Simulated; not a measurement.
# Magnetic order in a calculation of GdCo₂B₂C

GdCo₂B₂C, tetragonal, space group I4/mmm (No. 139). Collinear spins, PBEsol+U. Arrows show the moments; their direction in space is only a way to draw them. Other atoms are drawn small. Thin lines mark a cell that repeats in the calculation.

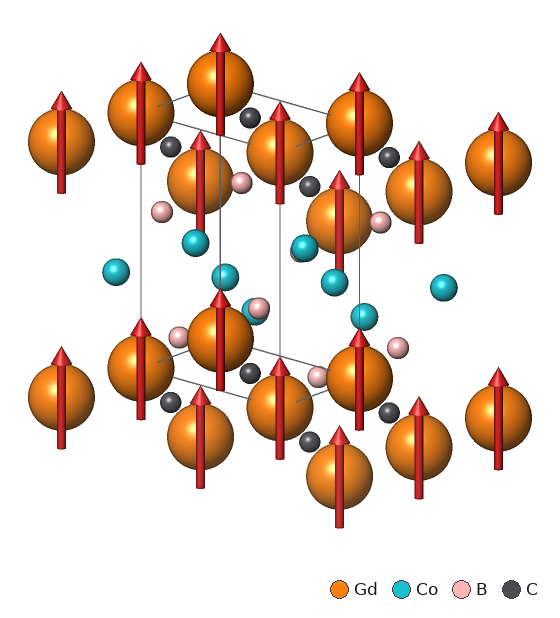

The Gd atoms carry 6.94 μB each, as the program attributes them to the atoms. Weaker moments, up to 0.17 μB on Co, have no arrow. The cell that ran holds one such atom, so the moments of all Gd atoms are parallel by construction. One run doesn't tell whether another order has a lower energy.

The run (SCF, PBEsol+U, spin-polarised, GdCo2B2C, 6 atoms, k-mesh 14×14×14, cutoff 420 eV) took 48 s on 4 threads of Arm Neoverse V1, shared host.
